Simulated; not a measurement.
# BGeF (quintet): one geometry, many settings

Aim: run BGeF (quintet) at one geometry under a spread of methods and options, and see what each costs and gives.

Program: an electronic-structure code, Gaussian basis. Level of theory: the settings change from run to run. These are calculated values, not measurements.

25 further runs of the same task are left out: 2 for a known fault of the program, 11 that didn't finish, 12 set aside as unsound or not needed. Runs told in other sessions of the task aren't counted.

### Step 1. The geometry

The geometry is a PBE0/def2-TZVP stationary point (not a proven minimum) of the parent state, kept for this charge and spin. No spin-orbit coupling is included. The filled d shell of Ge may be among the frozen orbitals whatever the setting's name suggests.

3 atoms, charge 0, spin multiplicity 5.

Atoms are counted from 1 here; the program's logs count them from 0.

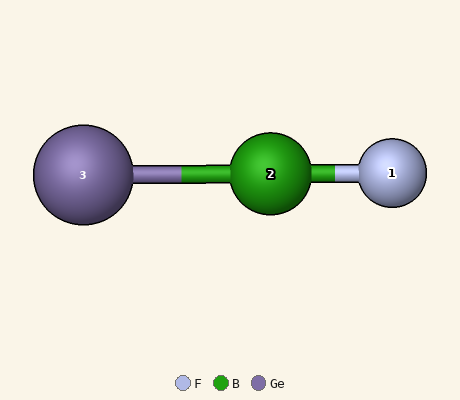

The geometry (fluorine light blue, boron green, germanium purple); atoms are numbered from 1 in the order of the file.

### Step 2. MRCISD+Q(6,6)/STO-3G

The input, in.yaml:

```yaml
crystal:
  periodic: [false, false, false]
  atoms:
    - {symbol: F, position_ang: [0.000000, 0.000000, -1.510700]}
    - {symbol: B, position_ang: [0.000000, 0.000000, -0.230200]}
    - {symbol: Ge, position_ang: [0.000000, 0.000000, 1.740900]}
basis:
  gaussian: {orbitals: STO-3G}
magnetization: {spin_polarized: false, initial_magnetization: 4}
correlation: {method: fic_mrcisd_q, electrons: valence, active_space: {window: {electrons: 6, orbitals: 6}, states: [{multiplicity: 5, weights: [1, 1, 0.5]}]}}
```

The run is started by

```bash
> dft run in.yaml --threads 1 --pin off --events-out ev --progress --plain --max-ram 2393MiB
```

Standard output:

```text
Functional definition: HF
  name "HF"
  cite "Fock, Z. Phys. 61, 126 (1930) doi:10.1007/BF01340294"
  parent pbe
  exchange = exact_x
  correlation = 0
383 factors; integrals over basis functions are off by at most 5.4e-8 eV
mean field evaluation 1: about -59155.3238 eV, gradient 1.3e1 eV
mean field evaluation 2: about -59155.3829 eV, gradient 1.3e1 eV
mean field evaluation 4: about -59156.5587 eV, gradient 1.4e0 eV
mean field evaluation 8: about -59156.6007 eV, gradient 2.8e-3 eV
mean field evaluation 16: about -59156.6007 eV, gradient 2.0e-5 eV
mean field -59156.60070994 eV, -2173.9649783062 hartree, gradient 1.9e-6 eV, S^2 6.000000; 2 other end points of the search recorded, 0 dependent functions left out
reference -59156.60070994 eV, -2173.9649783062 hartree; 25, 21 occupied and 3, 7 virtual orbitals, 383 factors
state -59156.74721563 eV, -2173.9703622911 hartree
state -59156.74429654 eV, -2173.9702550165 hartree
state -59151.13679477 eV, -2173.7641831274 hartree
contracted CI cycle   1: correlation 0.00000000 eV, 0.0000000000 hartree, residual 9.18e0 eV
contracted CI cycle   2: correlation -1.61808870 eV, -0.0594636629 hartree, residual 2.28e0 eV
contracted CI cycle   3: correlation -1.79303532 eV, -0.0658928327 hartree, residual 7.84e-1 eV
contracted CI cycle   4: correlation -1.80863960 eV, -0.0664662793 hartree, residual 2.37e-1 eV
contracted CI cycle   5: correlation -1.81014145 eV, -0.0665214714 hartree, residual 8.60e-2 eV
contracted CI cycle   6: correlation -1.81033430 eV, -0.0665285584 hartree, residual 3.28e-2 eV
contracted CI cycle   7: correlation -1.81035983 eV, -0.0665294966 hartree, residual 1.36e-2 eV
contracted CI cycle   8: correlation -1.81036417 eV, -0.0665296562 hartree, residual 6.66e-3 eV
contracted CI cycle   9: correlation -1.81036522 eV, -0.0665296946 hartree, residual 2.62e-3 eV
contracted CI cycle  10: correlation -1.81036537 eV, -0.0665297003 hartree, residual 1.05e-3 eV
state -59156.74721563 eV, -2173.9703622911 hartree; corrected -59158.66474502 eV, -2174.0408301962 hartree
contracted CI cycle   1: correlation 0.00000000 eV, 0.0000000000 hartree, residual 9.17e0 eV
contracted CI cycle   2: correlation -1.62210779 eV, -0.0596113617 hartree, residual 2.27e0 eV
contracted CI cycle   3: correlation -1.79628267 eV, -0.0660121704 hartree, residual 7.88e-1 eV
contracted CI cycle   4: correlation -1.81201034 eV, -0.0665901516 hartree, residual 2.37e-1 eV
contracted CI cycle   5: correlation -1.81352255 eV, -0.0666457243 hartree, residual 8.62e-2 eV
contracted CI cycle   6: correlation -1.81371555 eV, -0.0666528172 hartree, residual 3.30e-2 eV
contracted CI cycle   7: correlation -1.81374114 eV, -0.0666537574 hartree, residual 1.36e-2 eV
contracted CI cycle   8: correlation -1.81374550 eV, -0.0666539177 hartree, residual 6.67e-3 eV
contracted CI cycle   9: correlation -1.81374655 eV, -0.0666539563 hartree, residual 2.62e-3 eV
contracted CI cycle  10: correlation -1.81374671 eV, -0.0666539620 hartree, residual 1.05e-3 eV
state -59156.74429654 eV, -2173.9702550165 hartree; corrected -59158.66644785 eV, -2174.0408927741 hartree
contracted CI cycle   1: correlation 0.00000000 eV, 0.0000000000 hartree, residual 8.41e0 eV
contracted CI cycle   2: correlation -1.55101279 eV, -0.0569986686 hartree, residual 2.19e0 eV
contracted CI cycle   3: correlation -1.73506668 eV, -0.0637625243 hartree, residual 9.21e-1 eV
contracted CI cycle   4: correlation -1.76981550 eV, -0.0650395200 hartree, residual 5.16e-1 eV
contracted CI cycle   5: correlation -1.78986604 eV, -0.0657763639 hartree, residual 5.48e-1 eV
contracted CI cycle   6: correlation -1.80892638 eV, -0.0664768182 hartree, residual 5.09e-1 eV
contracted CI cycle   7: correlation -1.82088475 eV, -0.0669162804 hartree, residual 3.50e-1 eV
contracted CI cycle   8: correlation -1.82595232 eV, -0.0671025102 hartree, residual 2.02e-1 eV
contracted CI cycle   9: correlation -1.82709555 eV, -0.0671445230 hartree, residual 9.97e-2 eV
contracted CI cycle  10: correlation -1.82740658 eV, -0.0671559531 hartree, residual 4.89e-2 eV
contracted CI cycle  11: correlation -1.82747801 eV, -0.0671585783 hartree, residual 2.40e-2 eV
contracted CI cycle  12: correlation -1.82749726 eV, -0.0671592855 hartree, residual 1.15e-2 eV
contracted CI cycle  13: correlation -1.82750212 eV, -0.0671594641 hartree, residual 6.85e-3 eV
contracted CI cycle  14: correlation -1.82750487 eV, -0.0671595651 hartree, residual 7.70e-3 eV
contracted CI cycle  15: correlation -1.82750828 eV, -0.0671596905 hartree, residual 7.75e-3 eV
contracted CI cycle  16: correlation -1.82751090 eV, -0.0671597869 hartree, residual 5.77e-3 eV
contracted CI cycle  17: correlation -1.82751192 eV, -0.0671598243 hartree, residual 3.35e-3 eV
contracted CI cycle  18: correlation -1.82751224 eV, -0.0671598362 hartree, residual 1.69e-3 eV
state -59151.13679477 eV, -2173.7641831274 hartree; corrected -59153.29701940 eV, -2173.8435699180 hartree
Total energy: -59157.59188102 eV, -2174.0014031717 hartree
```

It took 1.9 s on 1 thread of Arm Neoverse V1, shared host.

From the report: 8 determinants; active occupations (of the averaged states) 1.87, 1.12, 1.00, 0.90, 0.61, 0.51.

### Step 3. HF (UHF)/cc-pVDZ

The input, in.yaml:

```yaml
crystal:
  periodic: [false, false, false]
  atoms:
    - {symbol: F, position_ang: [0.000000, 0.000000, -1.510700]}
    - {symbol: B, position_ang: [0.000000, 0.000000, -0.230200]}
    - {symbol: Ge, position_ang: [0.000000, 0.000000, 1.740900]}
basis:
  gaussian: {orbitals: cc-pVDZ}
magnetization: {spin_polarized: true, initial_magnetization: 4}
hamiltonian: {xc: hf, pseudopotentials: {relativity: none}}
scf: {lower_state_search: off}
output: {forces: true, orbitals: {seedname: orbitals}}
```

The command is unchanged.

Standard output:

```text
Functional definition: HF
  name "HF"
  cite "Fock, Z. Phys. 61, 126 (1930) doi:10.1007/BF01340294"
  parent pbe
  exchange = exact_x
  correlation = 0
these checks for a lower state are left out or cut short: stability, starts, cluster_reference, orbital_swaps, neighbouring_geometries, increment
589 factors; integrals over basis functions are off by at most 9.6e-4 eV
mean field evaluation 1: about -59844.1548 eV, gradient 1.4e1 eV
mean field evaluation 2: about -59844.2099 eV, gradient 1.4e1 eV
mean field evaluation 4: about -59846.2762 eV, gradient 3.6e0 eV
mean field evaluation 8: about -59846.4586 eV, gradient 7.2e-1 eV
mean field evaluation 16: about -59846.4748 eV, gradient 3.5e-6 eV
mean field -59846.47483347 eV, -2199.3173847325 hartree, gradient 3.5e-6 eV, S^2 6.018157; 0 other end points of the search recorded, 0 dependent functions left out
the calculation of the forces begins
reference -59846.47483347 eV, -2199.3173847325 hartree; 25, 21 occupied and 30, 34 virtual orbitals, 589 factors
Total energy: -59846.47483347 eV, -2199.3173847325 hartree
Atom 0 at     0.000000     0.000000    -1.510700 Å, force     0.000000     0.000000    -2.193335 eV/Å
Atom 1 at     0.000000     0.000000    -0.230200 Å, force     0.000000    -0.000000     1.021005 eV/Å
Atom 2 at     0.000000     0.000000     1.740900 Å, force    -0.000000     0.000000     1.172330 eV/Å
Dipole moment:    -0.000000     0.000000     0.305126 e Å
Checks for a lower state left out: stability, starts, cluster_reference, orbital_swaps, neighbouring_geometries, increment
```

Wall time 0.96 s (1 thread of Arm Neoverse V1, shared host).

From the report: ⟨S²⟩ of the determinant 6.018 (pure quintet: 6.00).

### Step 4. BCCD/6-31G

The input, in.yaml:

```yaml
crystal:
  periodic: [false, false, false]
  atoms:
    - {symbol: F, position_ang: [0.000000, 0.000000, -1.510700]}
    - {symbol: B, position_ang: [0.000000, 0.000000, -0.230200]}
    - {symbol: Ge, position_ang: [0.000000, 0.000000, 1.740900]}
basis:
  gaussian: {orbitals: 6-31G}
magnetization: {spin_polarized: false, initial_magnetization: 4}
hamiltonian: {xc: {name: PBE0}}
correlation: {method: bccd, electrons: outside_noble_gas}
accuracy: high
```

Same command.

Standard output:

```text
Functional definition: PBE0
  name "PBE0"
  cite "Adamo & Barone, J. Chem. Phys. 110, 6158 (1999) doi:10.1063/1.478522"
  cite "Perdew, Burke & Ernzerhof, Phys. Rev. Lett. 77, 3865 (1996) doi:10.1103/PhysRevLett.77.3865"
  parent pbe
  parameter a = 0.25
  parameter kappa = 0.804
  parameter beta = 0.06672455060314922
  exchange = (1 - a)*pbe_x(kappa = kappa, mu = beta*pi^2/3) + a*exact_x
  correlation = pbe_c(beta = beta)
785 factors; integrals over basis functions are off by at most 5.2e-9 eV
mean field evaluation 1: about -59883.4762 eV, gradient 2.1e1 eV
mean field evaluation 2: about -59883.5319 eV, gradient 2.1e1 eV
mean field evaluation 4: about -59884.4664 eV, gradient 3.0e0 eV
mean field evaluation 8: about -59884.4944 eV, gradient 7.6e-2 eV
mean field evaluation 16: about -59884.4945 eV, gradient 7.6e-6 eV
mean field -59884.49453325 eV, -2200.7145829285 hartree, gradient 7.1e-8 eV, S^2 6.000000; 0 other end points of the search recorded, 0 dependent functions left out
mean field evaluation 32: about -59836.8926 eV, gradient 2.9e-1 eV
16 core orbitals not correlated, not the lowest: weight in the atoms' cores, before any rotation towards them, 0.995 or more for the frozen orbitals, at most 0.003 for the correlated occupied ones
reference -59836.27423700 eV, -2198.9425197265 hartree; 9, 5 occupied and 22, 26 virtual orbitals, 785 factors
second order -5.15173444 eV of doubles, -0.35002620 eV of singles
cycle   1  -5.25975838 eV  change    2.3e-1 eV  update   9.2e-2
cycle   2  -5.47528145 eV  change   -2.2e-1 eV  update   3.8e-2
cycle   3  -5.53988830 eV  change   -6.5e-2 eV  update   1.5e-2
cycle   4  -5.54591307 eV  change   -6.0e-3 eV  update   5.4e-3
cycle   5  -5.54565827 eV  change    2.5e-4 eV  update   2.7e-3
cycle   6  -5.54487665 eV  change    7.8e-4 eV  update   1.1e-3
cycle   7  -5.54438526 eV  change    4.9e-4 eV  update   4.7e-4
cycle   8  -5.54429884 eV  change    8.6e-5 eV  update   2.0e-4
cycle   9  -5.54429386 eV  change    5.0e-6 eV  update   6.0e-5
cycle  10  -5.54426583 eV  change    2.8e-5 eV  update   2.2e-5
cycle  11  -5.54425871 eV  change    7.1e-6 eV  update   9.6e-6
cycle  12  -5.54425655 eV  change    2.2e-6 eV  update   3.8e-6
cycle  13  -5.54425652 eV  change    3.3e-8 eV  update   1.1e-6
cycle  14  -5.54425719 eV  change   -6.7e-7 eV  update   4.7e-7
cycle  15  -5.54425702 eV  change    1.7e-7 eV  update   1.9e-7
cycle  16  -5.54425702 eV  change   -2.5e-9 eV  update   8.6e-8
cycle  17  -5.54425705 eV  change   -2.6e-8 eV  update   5.0e-8
cycle  18  -5.54425706 eV  change   -7.7e-9 eV  update   3.2e-8
cycle  19  -5.54425682 eV  change    2.4e-7 eV  update   6.9e-8
cycle  20  -5.54425682 eV  change   3.4e-10 eV  update   3.2e-8
cycle  21  -5.54425679 eV  change    2.9e-8 eV  update   1.4e-8
cycle  22  -5.54425679 eV  change   -2.5e-9 eV  update   6.5e-9
cycle  23  -5.54425679 eV  change  -5.1e-10 eV  update   2.5e-9
cycle  24  -5.54425679 eV  change  -3.5e-10 eV  update   1.1e-9
Total energy: -59841.81849380 eV, -2199.1462674056 hartree
```

Run time: 6.5 s. Hardware: 1 thread of Arm Neoverse V1, shared host.

From the report: correlation -5.5443 eV; largest double amplitude 0.07.

### Step 5. CCSD(T) on ROHF/cc-pVDZ

The input, in.yaml:

```yaml
crystal:
  periodic: [false, false, false]
  atoms:
    - {symbol: F, position_ang: [0.000000, 0.000000, -1.510700]}
    - {symbol: B, position_ang: [0.000000, 0.000000, -0.230200]}
    - {symbol: Ge, position_ang: [0.000000, 0.000000, 1.740900]}
basis:
  gaussian: {orbitals: cc-pVDZ}
magnetization: {spin_polarized: false, initial_magnetization: 4}
hamiltonian: {pseudopotentials: {relativity: none}}
correlation: {method: ccsd_t, electrons: outside_noble_gas}
accuracy: high
scf: {lower_state_search: off}
output: {forces: true}
```

Same command.

Standard output:

```text
Functional definition: HF
  name "HF"
  cite "Fock, Z. Phys. 61, 126 (1930) doi:10.1007/BF01340294"
  parent pbe
  exchange = exact_x
  correlation = 0
these checks for a lower state are left out or cut short: starts, cluster_reference, orbital_swaps, neighbouring_geometries, increment
1046 factors; integrals over basis functions are off by at most 4.4e-9 eV
mean field evaluation 1: about -59844.2711 eV, gradient 2.0e1 eV
mean field evaluation 2: about -59844.3378 eV, gradient 2.0e1 eV
mean field evaluation 4: about -59846.2220 eV, gradient 2.3e0 eV
mean field evaluation 8: about -59846.2932 eV, gradient 4.2e-1 eV
mean field evaluation 16: about -59846.3037 eV, gradient 2.4e-7 eV
mean field -59846.30365201 eV, -2199.3110939299 hartree, gradient 1.4e-8 eV, S^2 6.000000; 0 other end points of the search recorded, 0 dependent functions left out
16 core orbitals not correlated: weight in the atoms' cores, before any rotation towards them, 1.000 or more for the frozen orbitals, at most 0.000 for the correlated occupied ones
reference -59846.30365201 eV, -2199.3110939299 hartree; 9, 5 occupied and 30, 34 virtual orbitals, 1046 factors
second order -7.68929826 eV of doubles, -0.08178029 eV of singles
cycle   1  -7.99595762 eV  change   -2.2e-1 eV  update   8.4e-2
cycle   2  -8.23790250 eV  change   -2.4e-1 eV  update   3.3e-2
cycle   3  -8.32467793 eV  change   -8.7e-2 eV  update   2.1e-2
cycle   4  -8.32548770 eV  change   -8.1e-4 eV  update   8.8e-3
cycle   5  -8.32631680 eV  change   -8.3e-4 eV  update   3.7e-3
cycle   6  -8.32723972 eV  change   -9.2e-4 eV  update   1.7e-3
cycle   7  -8.32710136 eV  change    1.4e-4 eV  update   6.0e-4
cycle   8  -8.32714037 eV  change   -3.9e-5 eV  update   2.1e-4
cycle   9  -8.32722801 eV  change   -8.8e-5 eV  update   6.1e-5
cycle  10  -8.32721350 eV  change    1.5e-5 eV  update   2.2e-5
cycle  11  -8.32721208 eV  change    1.4e-6 eV  update   9.7e-6
cycle  12  -8.32721337 eV  change   -1.3e-6 eV  update   3.3e-6
cycle  13  -8.32721358 eV  change   -2.1e-7 eV  update   1.3e-6
cycle  14  -8.32721418 eV  change   -6.0e-7 eV  update   5.8e-7
cycle  15  -8.32721454 eV  change   -3.6e-7 eV  update   2.3e-7
cycle  16  -8.32721465 eV  change   -1.0e-7 eV  update   1.1e-7
cycle  17  -8.32721460 eV  change    4.7e-8 eV  update   4.6e-8
cycle  18  -8.32721461 eV  change   -1.2e-8 eV  update   2.7e-8
cycle  19  -8.32721447 eV  change    1.5e-7 eV  update   5.8e-8
cycle  20  -8.32721445 eV  change    1.5e-8 eV  update   1.7e-8
cycle  21  -8.32721445 eV  change    1.8e-9 eV  update   6.1e-9
cycle  22  -8.32721445 eV  change   3.9e-11 eV  update   2.5e-9
cycle  23  -8.32721445 eV  change  -7.2e-10 eV  update  9.5e-10
perturbative correction -0.20086864 eV, -0.0073817863 hartree
the calculation of the forces begins
Total energy: -59854.83173510 eV, -2199.6244952030 hartree
Atom 0 at     0.000000     0.000000    -1.510700 Å, force    -0.000000     0.000000    -3.101638 eV/Å
Atom 1 at     0.000000     0.000000    -0.230200 Å, force    -0.000000    -0.000000     1.775715 eV/Å
Atom 2 at     0.000000     0.000000     1.740900 Å, force     0.000000     0.000000     1.325924 eV/Å
Dipole moment:     0.000000     0.000000     0.244483 e Å
Checks for a lower state left out: starts, cluster_reference, orbital_swaps, neighbouring_geometries, increment
```

Run time: 13 s. Hardware: 1 thread of Arm Neoverse V1, shared host; peak memory 0.26 GiB.

From the report: correlation -8.5281 eV; T1 0.027; largest double amplitude 0.08.

### Step 6. CCSD(T)/cc-pVDZ

The input, in.yaml:

```yaml
crystal:
  periodic: [false, false, false]
  atoms:
    - {symbol: F, position_ang: [0.000000, 0.000000, -1.510700]}
    - {symbol: B, position_ang: [0.000000, 0.000000, -0.230200]}
    - {symbol: Ge, position_ang: [0.000000, 0.000000, 1.740900]}
basis:
  gaussian: {orbitals: cc-pVDZ}
magnetization: {spin_polarized: true, initial_magnetization: 4}
hamiltonian: {xc: {name: B3LYP}}
correlation: {method: ccsd_t, electrons: outside_noble_gas}
output: {forces: true}
```

Launched as before.

Standard output:

```text
Functional definition: B3LYP
  name "B3LYP"
  cite "Stephens, Devlin, Chabalowski & Frisch, J. Phys. Chem. 98, 11623 (1994) doi:10.1021/j100096a001"
  cite "Becke, Phys. Rev. A 38, 3098 (1988) doi:10.1103/PhysRevA.38.3098"
  cite "Lee, Yang & Parr, Phys. Rev. B 37, 785 (1988) doi:10.1103/PhysRevB.37.785"
  cite "Vosko, Wilk & Nusair, Can. J. Phys. 58, 1200 (1980) doi:10.1139/p80-159"
  parameter a0 = 0.2
  parameter ax = 0.72
  parameter ac = 0.81
  exchange = (1 - a0 - ax)*slater_x + ax*b88_x + a0*exact_x
  correlation = (1 - ac)*vwn_rpa_c + ac*lyp_c
589 factors; integrals over basis functions are off by at most 9.6e-4 eV
mean field evaluation 1: about -59904.2810 eV, gradient 1.7e1 eV
mean field evaluation 2: about -59904.3375 eV, gradient 1.7e1 eV
mean field evaluation 4: about -59906.0250 eV, gradient 2.7e0 eV
mean field evaluation 8: about -59906.0636 eV, gradient 2.0e-1 eV
mean field evaluation 16: about -59906.0641 eV, gradient 4.1e-5 eV
mean field evaluation 32: about -59906.0634 eV, gradient 1.7e-1 eV
mean field -59906.06408168 eV, -2201.5072492131 hartree, gradient 5.8e-6 eV, S^2 6.004509; 3 other end points of the search recorded, 0 dependent functions left out
16 core orbitals not correlated: weight in the atoms' cores, before any rotation towards them, 0.999 or more for the frozen orbitals, at most 0.000 for the correlated occupied ones
reference -59845.76171286 eV, -2199.2911780335 hartree; 9, 5 occupied and 30, 34 virtual orbitals, 589 factors
second order -8.13468743 eV of doubles, -0.32504974 eV of singles
cycle   1  -8.33943926 eV  change    1.1e-1 eV  update   9.0e-2
cycle   2  -8.58595742 eV  change   -2.5e-1 eV  update   3.5e-2
cycle   3  -8.65612918 eV  change   -7.0e-2 eV  update   1.3e-2
cycle   4  -8.65858954 eV  change   -2.5e-3 eV  update   5.2e-3
cycle   5  -8.65830017 eV  change    2.9e-4 eV  update   2.7e-3
cycle   6  -8.65862426 eV  change   -3.2e-4 eV  update   1.2e-3
cycle   7  -8.65841410 eV  change    2.1e-4 eV  update   4.3e-4
cycle   8  -8.65845185 eV  change   -3.8e-5 eV  update   1.6e-4
cycle   9  -8.65851817 eV  change   -6.6e-5 eV  update   5.1e-5
cycle  10  -8.65850670 eV  change    1.1e-5 eV  update   1.9e-5
cycle  11  -8.65850435 eV  change    2.3e-6 eV  update   8.6e-6
cycle  12  -8.65850558 eV  change   -1.2e-6 eV  update   3.1e-6
cycle  13  -8.65850712 eV  change   -1.5e-6 eV  update   1.2e-6
cycle  14  -8.65850720 eV  change   -8.1e-8 eV  update   4.7e-7
perturbative correction -0.23543185 eV, -0.0086519608 hartree
the calculation of the forces begins
Total energy: -59854.65565191 eV, -2199.6180242649 hartree
Atom 0 at     0.000000     0.000000    -1.510700 Å, force     0.000000    -0.000000    -3.115591 eV/Å
Atom 1 at     0.000000     0.000000    -0.230200 Å, force     0.000000     0.000000     1.796469 eV/Å
Atom 2 at     0.000000     0.000000     1.740900 Å, force     0.000000    -0.000000     1.319122 eV/Å
Dipole moment:    -0.000000     0.000000     0.245775 e Å
```

Wall time 11 s (1 thread of Arm Neoverse V1, shared host).

From the report: ⟨S²⟩ of the determinant 6.005 (pure quintet: 6.00); correlation -8.8939 eV; T1 0.022; largest double amplitude 0.08. The orbitals are Kohn-Sham ones, so correlation energy and T1 don't compare with those on Hartree-Fock orbitals.

### Step 7. NEVPT2(8,8)/6-31G

The input, in.yaml:

```yaml
crystal:
  periodic: [false, false, false]
  atoms:
    - {symbol: F, position_ang: [0.000000, 0.000000, -1.510700]}
    - {symbol: B, position_ang: [0.000000, 0.000000, -0.230200]}
    - {symbol: Ge, position_ang: [0.000000, 0.000000, 1.740900]}
basis:
  gaussian: {orbitals: 6-31G}
magnetization: {spin_polarized: false, initial_magnetization: 4}
correlation: {method: sc_nevpt2, electrons: outside_noble_gas, active_space: {window: {electrons: 8, orbitals: 8}}}
```

The command is unchanged.

Standard output:

```text
Functional definition: HF
  name "HF"
  cite "Fock, Z. Phys. 61, 126 (1930) doi:10.1007/BF01340294"
  parent pbe
  exchange = exact_x
  correlation = 0
451 factors; integrals over basis functions are off by at most 3.9e-4 eV
mean field evaluation 1: about -59834.7170 eV, gradient 1.9e1 eV
mean field evaluation 2: about -59834.7999 eV, gradient 2.0e1 eV
mean field evaluation 4: about -59836.6897 eV, gradient 2.2e0 eV
mean field evaluation 8: about -59836.7603 eV, gradient 4.0e-1 eV
mean field evaluation 16: about -59836.7656 eV, gradient 1.3e-6 eV
mean field evaluation 32: about -59836.7656 eV, gradient 1.3e-2 eV
mean field -59836.76556389 eV, -2198.9605756565 hartree, gradient 1.3e-6 eV, S^2 6.000000; 3 other end points of the search recorded, 0 dependent functions left out
reference -59836.76556389 eV, -2198.9605756565 hartree; 25, 21 occupied and 22, 26 virtual orbitals, 451 factors
state -59838.21703353 eV, -2199.0139161820 hartree
state -59838.21703353 eV, -2199.0139161820 hartree; corrected -59841.35440547 eV, -2199.1292124742 hartree
state -59837.70225300 eV, -2198.9949983465 hartree
state -59837.70225300 eV, -2198.9949983465 hartree; corrected -59841.73803999 eV, -2199.1433107826 hartree
state -59837.70225300 eV, -2198.9949983465 hartree; corrected -59841.73803999 eV, -2199.1433107826 hartree
WARN: the results are in doubt because another end's mean lies 0.515 eV lower, and its corrected mean 0.384 eV higher
Total energy: -59841.73803999 eV, -2199.1433107826 hartree
In doubt: another end's mean lies 0.515 eV lower, and its corrected mean 0.384 eV higher
```

Wall time 12 s (1 thread of Arm Neoverse V1, shared host).

From the report: 394 determinants; active occupations 1.99, 1.97, 1.00, 1.00, 1.00, 1.00, 0.03, 0.01. Mind the lines of doubt at the end of the log.

(Continued in part 2 of 2.)
